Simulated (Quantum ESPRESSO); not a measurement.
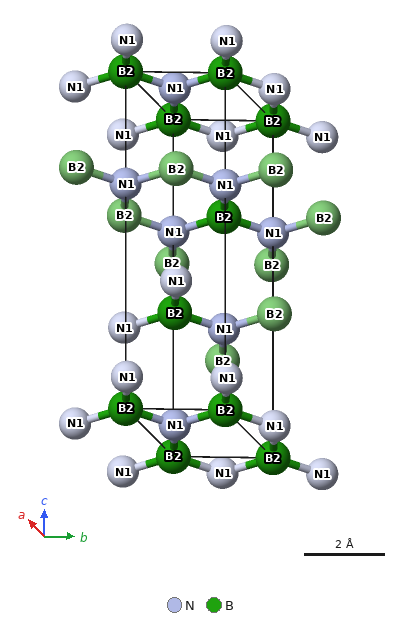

Figure 1. The structure (ball-and-stick view of the cell 3 times as large as that of the calculation, set on its symmetry axes, seen at an oblique angle; neighbours outside the cell are drawn fainter; atoms are numbered from 1 in the order of the input).

## Run report: BN, single-point calculation

The run: single-point calculation of BN (2 atoms in the cell). Method and program: Kohn-Sham DFT of a periodic cell, PBEsol, GBRV 1.5 PBEsol, no spin polarisation (Quantum ESPRESSO 7.5).

The structure derives from a Materials Project entry.

Output
```
This program is part of the open-source Quantum ESPRESSO suite
     for quantum simulation of materials; please cite
         "P. Giannozzi et al., J. Phys.:Condens. Matter 21 395502 (2009);
         "P. Giannozzi et al., J. Phys.:Condens. Matter 29 465901 (2017);
         "P. Giannozzi et al., J. Chem. Phys. 152 154105 (2020);
          URL
     in publications or presentations arising from this work. More details at

     Message from routine setup:
     using ibrav=0 with symmetry is DISCOURAGED, use correct ibrav instead

     K-points division:     npool     =       2
     Subspace diagonalization in iterative solution of the eigenvalue problem:
     a serial algorithm will be used

     G-vector sticks info
     --------------------
     sticks:   dense  smooth     PW     G-vecs:    dense   smooth      PW
     Sum         881     437    159                14235     5013    1121

     Using Slab Decomposition

     bravais-lattice index     =            0
     lattice parameter (alat)  =       8.0000  a.u.
     unit-cell volume          =     123.4225 (a.u.)^3
     number of atoms/cell      =            2
     number of atomic types    =            2
     number of electrons       =         8.00
     number of Kohn-Sham states=            9
     kinetic-energy cutoff     =      45.0000  Ry
     charge density cutoff     =     360.0000  Ry
     scf convergence threshold =      4.0E-10
     mixing beta               =       0.5000
     number of iterations used =            8  plain     mixing
     Exchange-correlation= SLA  PW   PSX  PSC
                           (   1   4  10   8   0   0   0)

     celldm(1)=   8.000000  celldm(2)=   0.000000  celldm(3)=   0.000000
     celldm(4)=   0.000000  celldm(5)=   0.000000  celldm(6)=   0.000000

     crystal axes: (cart. coord. in units of alat)
               a(1) = (   0.295535   0.170627   0.796740 )
               a(2) = (  -0.295535   0.170627   0.796740 )
               a(3) = (   0.000000  -0.341254   0.796740 )

     reciprocal axes: (cart. coord. in units 2 pi/alat)
               b(1) = (  1.691849  0.976789  0.418371 )
               b(2) = ( -1.691849  0.976789  0.418371 )
               b(3) = (  0.000000 -1.953579  0.418371 )

     PseudoPot. # 1 for N  read from file:
     n_pbesol_v1.2.uspp.F.UPF
     Pseudo is Ultrasoft + core correction, Zval =  5.0
     Generated by new atomic code, or converted to UPF format
     Using radial grid of  729 points,  4 beta functions with:
                l(1) =   0
                l(2) =   0
                l(3) =   1
                l(4) =   1
     Q(r) pseudized with  8 coefficients,  rinner =    0.900   0.900   0.900

     PseudoPot. # 2 for B  read from file:
     b_pbesol_v1.4.uspp.F.UPF
     Pseudo is Ultrasoft + core correction, Zval =  3.0
     Generated by new atomic code, or converted to UPF format
     Using radial grid of  781 points,  4 beta functions with:
                l(1) =   0
                l(2) =   0
                l(3) =   1
                l(4) =   1
     Q(r) pseudized with  8 coefficients,  rinner =    1.100   1.100   1.100

     atomic species   valence    mass     pseudopotential
     N                 5.00    14.00700     N ( 1.00)
     B                 3.00    10.81000     B ( 1.00)

      6 Sym. Ops. (no inversion) found

   Cartesian axes

     site n.     atom                  positions (alat units)
         1        N      tau(   1) = (  -0.0000000   0.0000000   1.5948467  )
         2        B      tau(   2) = (  -0.0000000   0.0000000   0.0007859  )

     number of k points=   189  Fermi-Dirac smearing, width (Ry)=  0.0037

     Number of k-points >= 100: set verbosity='high' to print them.

     Dense  grid:    14235 G-vectors     FFT dimensions: (  45,  45,  45)

     Smooth grid:     5013 G-vectors     FFT dimensions: (  30,  30,  30)

     Initial potential from superposition of free atoms

     starting charge       7.9997, renormalised to       8.0000
     Starting wfcs are    8 randomized atomic wfcs +    1 random wfcs

     Self-consistent Calculation

     iteration #  1     ecut=    45.00 Ry     beta= 0.50
     Davidson diagonalization with overlap
     ethr =  1.00E-02,  avg # of iterations =  4.6

     total energy              =     -26.56530295 Ry
     estimated scf accuracy    <       0.37205601 Ry

     iteration #  2     ecut=    45.00 Ry     beta= 0.50
     Davidson diagonalization with overlap
     ethr =  4.65E-03,  avg # of iterations =  1.5

     total energy              =     -26.63864926 Ry
     estimated scf accuracy    <       0.03922430 Ry

     iteration #  3     ecut=    45.00 Ry     beta= 0.50
     Davidson diagonalization with overlap
     ethr =  4.90E-04,  avg # of iterations =  2.0

     total energy              =     -26.64347623 Ry
     estimated scf accuracy    <       0.00397671 Ry

     iteration #  4     ecut=    45.00 Ry     beta= 0.50
     Davidson diagonalization with overlap
     ethr =  4.97E-05,  avg # of iterations =  3.0

     total energy              =     -26.64385754 Ry
     estimated scf accuracy    <       0.00013347 Ry

     iteration #  5     ecut=    45.00 Ry     beta= 0.50
     Davidson diagonalization with overlap
     ethr =  1.67E-06,  avg # of iterations =  3.6

     total energy              =     -26.64388046 Ry
     estimated scf accuracy    <       0.00001382 Ry

     iteration #  6     ecut=    45.00 Ry     beta= 0.50
     Davidson diagonalization with overlap
     ethr =  1.73E-07,  avg # of iterations =  1.4

     total energy              =     -26.64388260 Ry
     estimated scf accuracy    <       0.00000017 Ry

     iteration #  7     ecut=    45.00 Ry     beta= 0.50
     Davidson diagonalization with overlap
     ethr =  2.06E-09,  avg # of iterations =  3.2

     total energy              =     -26.64388273 Ry
     estimated scf accuracy    <       0.00000004 Ry

     iteration #  8     ecut=    45.00 Ry     beta= 0.50
     Davidson diagonalization with overlap
     ethr =  4.49E-10,  avg # of iterations =  1.2

     total energy              =     -26.64388274 Ry
     estimated scf accuracy    <          5.5E-10 Ry

     iteration #  9     ecut=    45.00 Ry     beta= 0.50
     Davidson diagonalization with overlap
     ethr =  6.85E-12,  avg # of iterations =  2.3

     End of self-consistent calculation

     Number of k-points >= 100: set verbosity='high' to print the bands.

     the Fermi energy is     6.0782 ev

!    total energy              =     -26.64388274 Ry
     estimated scf accuracy    <          1.3E-11 Ry
     smearing contrib. (-TS)   =      -0.00000000 Ry
     internal energy E=F+TS    =     -26.64388274 Ry

     The total energy is F=E-TS. E is the sum of the following terms:
     one-electron contribution =      -8.64080529 Ry
     hartree contribution      =       8.40003624 Ry
     xc contribution           =      -8.38234881 Ry
     ewald contribution        =     -18.02076488 Ry

     convergence has been achieved in   9 iterations

     Forces acting on atoms (cartesian axes, Ry/au):

     atom    1 type  1   force =     0.00000000    0.00000000   -0.00009908
     atom    2 type  2   force =    -0.00000000   -0.00000000    0.00009908

     Total force =     0.000140     Total SCF correction =     0.000000

     Computing stress (Cartesian axis) and pressure

          total   stress  (Ry/bohr**3)                   (kbar)     P=       10.91
   0.00009568  -0.00000000  -0.00000000           14.08       -0.00       -0.00
  -0.00000000   0.00009568  -0.00000000           -0.00       14.08       -0.00
   0.00000000  -0.00000000   0.00003110            0.00       -0.00        4.57

=------------------------------------------------------------------------------=
   JOB DONE.
=------------------------------------------------------------------------------=
```

File pp_density.out
```
This program is part of the open-source Quantum ESPRESSO suite
     for quantum simulation of materials; please cite
         "P. Giannozzi et al., J. Phys.:Condens. Matter 21 395502 (2009);
         "P. Giannozzi et al., J. Phys.:Condens. Matter 29 465901 (2017);
         "P. Giannozzi et al., J. Chem. Phys. 152 154105 (2020);
          URL
     in publications or presentations arising from this work. More details at

     ./tmp/pwscf.save/

     IMPORTANT: XC functional enforced from input :
     Exchange-correlation= PBESOL
                           (   1   4  10   8   0   0   0)
     Any further DFT definition will be discarded
     Please, verify this is what you really want

     G-vector sticks info
     --------------------
     sticks:   dense  smooth     PW     G-vecs:    dense   smooth      PW
     Sum         881     437    159                14235     5013    1121

     Using Slab Decomposition

     Calling punch_plot, plot_num =   0
     Writing data to file  density.dat
     Reading data from file  density.dat

     Writing data to be plotted to file density.cube
     Plot Type: 3D                     Output format: Gaussian cube

=------------------------------------------------------------------------------=
   JOB DONE.
=------------------------------------------------------------------------------=
```

File pp_potential.out
```
This program is part of the open-source Quantum ESPRESSO suite
     for quantum simulation of materials; please cite
         "P. Giannozzi et al., J. Phys.:Condens. Matter 21 395502 (2009);
         "P. Giannozzi et al., J. Phys.:Condens. Matter 29 465901 (2017);
         "P. Giannozzi et al., J. Chem. Phys. 152 154105 (2020);
          URL
     in publications or presentations arising from this work. More details at

     ./tmp/pwscf.save/

     IMPORTANT: XC functional enforced from input :
     Exchange-correlation= PBESOL
                           (   1   4  10   8   0   0   0)
     Any further DFT definition will be discarded
     Please, verify this is what you really want

     G-vector sticks info
     --------------------
     sticks:   dense  smooth     PW     G-vecs:    dense   smooth      PW
     Sum         881     437    159                14235     5013    1121

     Using Slab Decomposition

     Calling punch_plot, plot_num =  11
     Writing data to file  potential.dat
     Reading data from file  potential.dat

     Writing data to be plotted to file potential.cube
     Plot Type: 3D                     Output format: Gaussian cube

=------------------------------------------------------------------------------=
   JOB DONE.
=------------------------------------------------------------------------------=
```

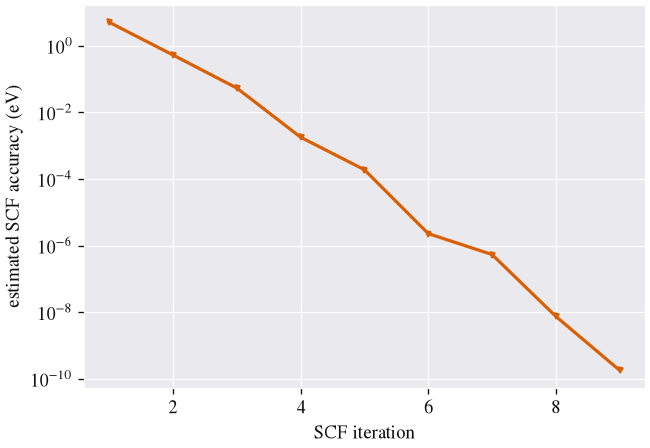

Figure 2. Convergence of the self-consistent field: estimated SCF accuracy against the iteration. The field takes 9 iterations in all.

This output came from the following input.

Input file
```
&CONTROL
  calculation = 'scf'
  prefix = 'pwscf'
  outdir = './tmp'
  pseudo_dir = './pseudo'
  tprnfor = .true.
  tstress = .true.
  disk_io = 'low'
/
&SYSTEM
  ibrav = 0
  celldm(1) = 8
  nat = 2
  ntyp = 2
  ecutwfc = 45
  ecutrho = 360
  nbnd = 9
  occupations = 'smearing'
  smearing = 'fd'
  degauss = 0.00367493
/
&ELECTRONS
  conv_thr = 4d-10
  electron_maxstep = 120
  mixing_beta = 0.5
/
ATOMIC_SPECIES
N     14.0070 n_pbesol_v1.2.uspp.F.UPF
B     10.8100 b_pbesol_v1.4.uspp.F.UPF
CELL_PARAMETERS alat
  0.2955346898502   0.1706270327353   0.7967402823206
 -0.2955346898502   0.1706270327353   0.7967402823206
  0.0000000000000  -0.3412540654705   0.7967402823206
ATOMIC_POSITIONS crystal
N      0.6672382000    0.6672382000    0.6672382000
B      0.0003288000    0.0003288000    0.0003288000
K_POINTS automatic
12 12 12 0 0 0
```

File pp_density.in
```
&INPUTPP
  prefix = 'pwscf'
  outdir = './tmp'
  filplot = 'density.dat'
  plot_num = 0
/
&PLOT
  nfile = 1
  filepp(1) = 'density.dat'
  iflag = 3
  output_format = 6
  fileout = 'density.cube'
/
```

File pp_potential.in
```
&INPUTPP
  prefix = 'pwscf'
  outdir = './tmp'
  filplot = 'potential.dat'
  plot_num = 11
/
&PLOT
  nfile = 1
  filepp(1) = 'potential.dat'
  iflag = 3
  output_format = 6
  fileout = 'potential.cube'
/
```

Launch command:
```bash
OMP_NUM_THREADS=1 mpirun -n 2 pw.x -nk 2 -in pw.in > pw.out
OMP_NUM_THREADS=1 mpirun -n 1 pp.x -in pp_density.in > pp_density.out
OMP_NUM_THREADS=1 mpirun -n 1 pp.x -in pp_potential.in > pp_potential.out
```

Key numbers

- outcome: converged
- space group (tolerance 0.01 Å): R3m (160)
- electrons treated: 8
- free energy: −362.5085 eV
- Fermi energy: 6.078 eV
- gap on the k-point mesh: 4.19 eV
- pressure: 1.09 GPa
- largest force (length of the vector): 0.003 eV/Å
- hardware: 2 threads of Arm Neoverse V1, 24 GiB of memory available, shared host
- wall time: 16 s (CPU time 29 s)
- peak memory: 0.14 GiB
